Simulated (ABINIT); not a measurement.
## Run report: LuSe, positron calculation (part 1 of 2)

System: LuSe (Fm-3m, 2 atoms in the cell).
Method: Kohn-Sham DFT of a periodic cell, PBEsol, JTH PAW PBE v2.0, no spin polarisation (ABINIT 10.8.3).

The structure derives from an entry of the Crystallography Open Database.

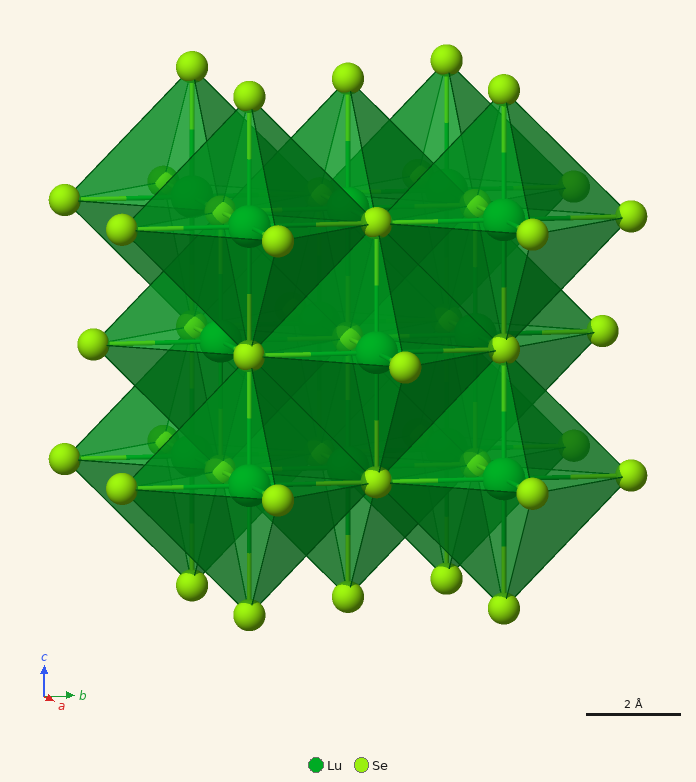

*The structure (polyhedral view of the cell 4 times as large as that of the calculation, set on its symmetry axes, seen slightly off an axis; polyhedra are completed across the faces of the cell). An atom can appear more than once, as a periodic image.*

Input:
```
ndtset 2

pp_dirpath "./"
pseudos "Lu.GGA_PBE-JTH.xml, Se.GGA_PBE-JTH.xml"

acell 7.4508639652 7.4508639652 7.4508639652
rprim
     0.0000000000     0.7071067812     0.7071067812
     0.7071067812     0.0000000000     0.7071067812
     0.7071067812     0.7071067812     0.0000000000
ntypat 2
znucl 71 34
natom 2
typat 1 2
xred
            0.0            0.0            0.0
            1/2            1/2            1/2

ecut 23.0
pawecutdg 45.0

ixc -116133

nstep 80

iomode 3
prteig 0
prtebands 0
prtwf 0

kptopt1 1
ngkpt1 6 6 6
nshiftk1 1
shiftk1 0.0 0.0 0.0
nband1 20
occopt1 3
tsmear1 0.05 eV
tolvrs1 1.0e-10
prtden1 1

positron2 1
ixcpositron2 3
getden2 1
kptopt2 0
nkpt2 1
kpt2 0.0 0.0 0.0
nband2 1
occopt2 2
occ2 1.0
posocc2 1.0
toldfe2 1.0e-7
nline2 10
nnsclo2 2
optforces2 0
optstress2 0
prtden2 0
```

Run as:
```bash
abinit run.abi > log 2>&1
```

The program's output:
```
.Version 10.8.3 of ABINIT
 DATASET    1 : space group Fm -3 m (#225); Bravais cF (face-center cubic)
================================================================================
 Values of the parameters that define the memory need for DATASET  1.
     intxc =       0    ionmov =       0      iscf =      17    lmnmax =      32
     lnmax =       8     mgfft =      36  mpssoang =       4    mqgrid =    3001
     natom =       2  nloc_mem =       2    nspden =       1   nspinor =       1
    nsppol =       1      nsym =      48    n1xccc =       1    ntypat =       2
    occopt =       3   xclevel =       2
       mpw =        1550          nfft =       46656          nkpt =          16
 PAW method is used; the additional fine FFT grid is defined by:
   mgfftf=        48    nfftf =    110592
================================================================================
================================================================================

 DATASET    2 : space group Fm -3 m (#225); Bravais cF (face-center cubic)
================================================================================
 Values of the parameters that define the memory need for DATASET  2.
     intxc =       0    ionmov =       0      iscf =      17    lmnmax =      32
     lnmax =       8     mgfft =      36  mpssoang =       4    mqgrid =    3001
     natom =       2  nloc_mem =       2    nspden =       1   nspinor =       1
    nsppol =       1      nsym =      48    n1xccc =       1    ntypat =       2
    occopt =       2   xclevel =       2
       mpw =         736          nfft =       46656          nkpt =           1
 PAW method is used; the additional fine FFT grid is defined by:
   mgfftf=        48    nfftf =    110592
================================================================================
================================================================================

--------------------------------------------------------------------------------
------------- Echo of variables that govern the present computation ------------
--------------------------------------------------------------------------------
 -outvars: echo values of preprocessed input variables --------
            acell      7.4508639652E+00  7.4508639652E+00  7.4508639652E+00 Bohr
              amu      1.74967000E+02  7.89600000E+01
             ecut      2.30000000E+01 Hartree
           getden1          0
           getden2          1
              ixc     -116133
      ixcpositron1          1
      ixcpositron2          3
           jdtset        1    2
           kptopt1          1
           kptopt2          0
         kptrlatt        6    0    0      0    6    0      0    0    6
          kptrlen1     4.47051838E+01
          kptrlen2     3.00000000E+01
            natom           2
            nband1         20
            nband2          1
           ndtset           2
            ngfft          36      36      36
          ngfftdg          48      48      48
             nkpt1         16
             nkpt2          1
            nline1          4
            nline2         10
           nnsclo1          0
           nnsclo2          2
            nstep          80
             nsym          48
           ntypat           2
           occopt1          3
           occopt2          2
        optforces1          2
        optforces2          0
        optstress1          1
        optstress2          0
        pawecutdg      4.50000000E+01 Hartree
         positron1          0
         positron2          1
           prtden1          1
           prtden2          0
        prtebands           0
           prteig           0
            prtwf           0
            rprim      0.0000000000E+00  7.0710678120E-01  7.0710678120E-01
                       7.0710678120E-01  0.0000000000E+00  7.0710678120E-01
                       7.0710678120E-01  7.0710678120E-01  0.0000000000E+00
           shiftk1     0.00000000E+00  0.00000000E+00  0.00000000E+00
           shiftk2     5.00000000E-01  5.00000000E-01  5.00000000E-01
          spgroup         225
           toldfe1     0.00000000E+00 Hartree
           toldfe2     1.00000000E-07 Hartree
           tolvrs1     1.00000000E-10
           tolvrs2     0.00000000E+00
           tsmear1     1.83746611E-03 Hartree
           tsmear2     1.00000000E-02 Hartree
            typat      1  2
           useylm           1
           xangst      0.0000000000E+00  0.0000000000E+00  0.0000000000E+00
                       2.7879999982E+00  2.7879999982E+00  2.7879999982E+00
            xcart      0.0000000000E+00  0.0000000000E+00  0.0000000000E+00
                       5.2685564356E+00  5.2685564356E+00  5.2685564356E+00
             xred      0.0000000000E+00  0.0000000000E+00  0.0000000000E+00
                       5.0000000000E-01  5.0000000000E-01  5.0000000000E-01
            znucl       71.00000   34.00000

================================================================================

 chkinp: Checking input parameters for consistency, jdtset=   1.

 chkinp: Checking input parameters for consistency, jdtset=   2.

================================================================================
== DATASET  1 ==================================================================

--- !DatasetInfo
iteration_state: {dtset: 1, }
dimensions: {natom: 2, nkpt: 16, mband: 20, nsppol: 1, nspinor: 1, nspden: 1, mpw: 1550, }
cutoff_energies: {ecut:  23.0, pawecutdg:  45.0, }
electrons: {nelect:   3.10000000E+01, charge:   0.00000000E+00, occopt:   3.00000000E+00, tsmear:   1.83746611E-03, }
meta: {optdriver: 0, ionmov: 0, optcell: 0, iscf: 17, paral_kgb: 0, }
...

 Real(R)+Recip(G) space primitive vectors, cartesian coordinates (Bohr,Bohr^-1):
 R(1)=  0.0000000  5.2685564  5.2685564  G(1)= -0.0949027  0.0949027  0.0949027
 R(2)=  5.2685564  0.0000000  5.2685564  G(2)=  0.0949027 -0.0949027  0.0949027
 R(3)=  5.2685564  5.2685564  0.0000000  G(3)=  0.0949027  0.0949027 -0.0949027
 Unit cell volume ucvol=  2.9248588E+02 bohr^3
 Angles (23,13,12)=  6.00000000E+01  6.00000000E+01  6.00000000E+01 degrees

 Coarse grid specifications (used for wave-functions):

 getcut: wavevector=  0.0000  0.0000  0.0000  ngfft=  36  36  36
         ecut(hartree)=     23.000   => boxcut(ratio)=   2.23803

 getcut : COMMENT -
  Note that boxcut > 2.2 ; recall that boxcut=Gcut(box)/Gcut(sphere) = 2
  is sufficient for exact treatment of convolution.
  Such a large boxcut is a waste : you could raise ecut
  e.g. ecut=   28.800597 Hartrees makes boxcut=2

 Fine grid specifications (used for densities):

 getcut: wavevector=  0.0000  0.0000  0.0000  ngfft=  48  48  48
         ecut(hartree)=     45.000   => boxcut(ratio)=   2.13336

--- Pseudopotential description ------------------------------------------------
- pspini: atom type   1  psp file is ./Lu.GGA_PBE-JTH.xml
 Pseudopotential format is: paw10
 basis_size (lnmax)=  8 (lmn_size= 32), orbitals=   0   0   1   1   2   2   3   3
 Spheres core radius: rc_sph= 2.50723334
 Shapefunction is SIN type: shapef(r)=[sin(pi*r/rshp)/(pi*r/rshp)]**2
 Radius for shape functions =  2.31030136
 Compensation charge density is not taken into account in XC energy/potential

- pspini: atom type   2  psp file is ./Se.GGA_PBE-JTH.xml
 Pseudopotential format is: paw10
 basis_size (lnmax)=  4 (lmn_size=  8), orbitals=   0   0   1   1
 Spheres core radius: rc_sph= 2.21132333
 Shapefunction is BESSEL type: shapef(r,l)=aa(1,l)*jl(q(1,l)*r)+aa(2,l)*jl(q(2,l)*r)
 Radius for shape functions =  2.00656599
 Compensation charge density is not taken into account in XC energy/potential

   3.28048635E+03                                ecore*ucvol(ha*bohr**3)
--------------------------------------------------------------------------------

================================================================================

--- !BeginCycle
iteration_state: {dtset: 1, }
solver: {iscf: 17, nstep: 80, nline: 4, wfoptalg: 10, }
tolerances: {tolvrs: 1.00E-10, }
...

     iter   Etot(hartree)      deltaE(h)  residm     nres2
 ETOT  1  -282.56201141763    -2.826E+02 1.789E+01 1.734E+01
 ETOT  2  -287.39660347989    -4.835E+00 5.621E-01 2.317E+01
 ETOT  3  -287.32541094703     7.119E-02 1.494E+00 8.395E+00
 ETOT  4  -287.35119379890    -2.578E-02 3.374E-01 4.171E+00
 ETOT  5  -287.34678890760     4.405E-03 4.571E-02 1.057E+00
 ETOT  6  -287.34399308623     2.796E-03 5.290E-02 7.711E-02
 ETOT  7  -287.34533894511    -1.346E-03 4.455E-02 6.400E-03
 ETOT  8  -287.34745869474    -2.120E-03 7.026E-03 6.326E-02
 ETOT  9  -287.34766618373    -2.075E-04 9.194E-03 8.571E-02
 ETOT 10  -287.34778584738    -1.197E-04 9.806E-04 9.776E-02
 ETOT 11  -287.34797152187    -1.857E-04 6.396E-04 1.417E-01
 ETOT 12  -287.34797648607    -4.964E-06 6.438E-04 1.421E-01
 ETOT 13  -287.34829236267    -3.159E-04 1.734E-03 1.859E-01
 ETOT 14  -287.35054166200    -2.249E-03 7.954E-04 6.714E-01
 ETOT 15  -287.34929710948     1.245E-03 4.519E-04 4.084E-01
 ETOT 16  -287.34723007146     2.067E-03 4.756E-04 3.166E-03
 ETOT 17  -287.34729418624    -6.411E-05 1.896E-04 1.116E-03
 ETOT 18  -287.34729038191     3.804E-06 1.402E-04 1.685E-04
 ETOT 19  -287.34729068387    -3.020E-07 3.671E-04 4.860E-05
 ETOT 20  -287.34729184245    -1.159E-06 7.901E-05 7.527E-05
 ETOT 21  -287.34729203999    -1.975E-07 1.248E-04 5.367E-05
 ETOT 22  -287.34729209766    -5.767E-08 7.472E-05 6.245E-05
 ETOT 23  -287.34729276877    -6.711E-07 1.155E-04 2.211E-04
 ETOT 24  -287.34729291705    -1.483E-07 3.696E-05 2.497E-04
 ETOT 25  -287.34729194528     9.718E-07 1.214E-04 6.471E-05
 ETOT 26  -287.34729611778    -4.172E-06 2.819E-05 9.383E-04
 ETOT 27  -287.34729604030     7.748E-08 1.772E-04 1.049E-03
 ETOT 28  -287.34729540065     6.396E-07 3.311E-05 1.812E-03
 ETOT 29  -287.34729114130     4.259E-06 1.286E-04 1.232E-05
 ETOT 30  -287.34729138817    -2.469E-07 1.431E-05 2.201E-05
 ETOT 31  -287.34729170938    -3.212E-07 3.134E-05 1.029E-05
 ETOT 32  -287.34729166610     4.328E-08 1.058E-05 3.812E-07
 ETOT 33  -287.34729181552    -1.494E-07 2.434E-05 2.151E-06
 ETOT 34  -287.34729181600    -4.779E-10 7.811E-06 9.980E-07
 ETOT 35  -287.34729182003    -4.030E-09 1.858E-05 1.225E-06
 ETOT 36  -287.34729181616     3.864E-09 5.930E-06 7.412E-07
 ETOT 37  -287.34729181304     3.122E-09 1.460E-05 1.254E-08
 ETOT 38  -287.34729181691    -3.869E-09 4.653E-06 4.696E-07
 ETOT 39  -287.34729181498     1.936E-09 1.247E-05 8.823E-08
 ETOT 40  -287.34729181513    -1.576E-10 4.195E-06 1.111E-07
 ETOT 41  -287.34729181465     4.880E-10 1.200E-05 1.649E-08
 ETOT 42  -287.34729181448     1.699E-10 3.229E-06 7.682E-09
 ETOT 43  -287.34729181456    -8.680E-11 8.822E-06 3.205E-09
 ETOT 44  -287.34729181457    -6.253E-12 2.457E-06 2.675E-09
 ETOT 45  -287.34729181457    -3.979E-13 6.716E-06 2.199E-09
 ETOT 46  -287.34729181457     1.307E-12 1.873E-06 3.585E-11

 At SCF step   46       nres2   =  3.58E-11 < tolvrs=  1.00E-10 =>converged.

 Cartesian components of stress tensor (hartree/bohr^3)
  sigma(1 1)=  2.03856510E-05  sigma(3 2)=  0.00000000E+00
  sigma(2 2)=  2.03856510E-05  sigma(3 1)=  0.00000000E+00
  sigma(3 3)=  2.03856510E-05  sigma(2 1)=  0.00000000E+00

--- !ResultsGS
iteration_state: {dtset: 1, }
comment   : Summary of ground state results
lattice_vectors:
- [  0.0000000,   5.2685564,   5.2685564, ]
- [  5.2685564,   0.0000000,   5.2685564, ]
- [  5.2685564,   5.2685564,   0.0000000, ]
lattice_lengths: [   7.45086,    7.45086,    7.45086, ]
lattice_angles: [ 60.000,  60.000,  60.000, ] # degrees, (23, 13, 12)
lattice_volume:   2.9248588E+02
convergence: {deltae:  1.307E-12, res2:  3.585E-11, residm:  1.873E-06, diffor: null, }
etotal    :  -2.87347292E+02
entropy   :   0.00000000E+00
fermie    :   2.49032752E-01
cartesian_stress_tensor: # hartree/bohr^3
- [  2.03856510E-05,   0.00000000E+00,   0.00000000E+00, ]
- [  0.00000000E+00,   2.03856510E-05,   0.00000000E+00, ]
- [  0.00000000E+00,   0.00000000E+00,   2.03856510E-05, ]
pressure_GPa:  -5.9977E-01
xred      :
- [  0.0000E+00,   0.0000E+00,   0.0000E+00, Lu]
- [  5.0000E-01,   5.0000E-01,   5.0000E-01, Se]
cartesian_forces: # hartree/bohr
- [ -0.00000000E+00,  -0.00000000E+00,  -0.00000000E+00, ]
- [ -0.00000000E+00,  -0.00000000E+00,  -0.00000000E+00, ]
force_length_stats: {min:   0.00000000E+00, max:   0.00000000E+00, mean:   0.00000000E+00, }
...

 Integrated electronic density in atomic spheres:
 ------------------------------------------------
 Atom  Sphere_radius  Integrated_density
    1        2.50723         22.77024378
    2        2.21132          4.07876305
```

Timing: the ABINIT run behind this (2 atoms in its input) took 73 s (wall time) on one thread of Arm Neoverse V1. The host was shared with other jobs.
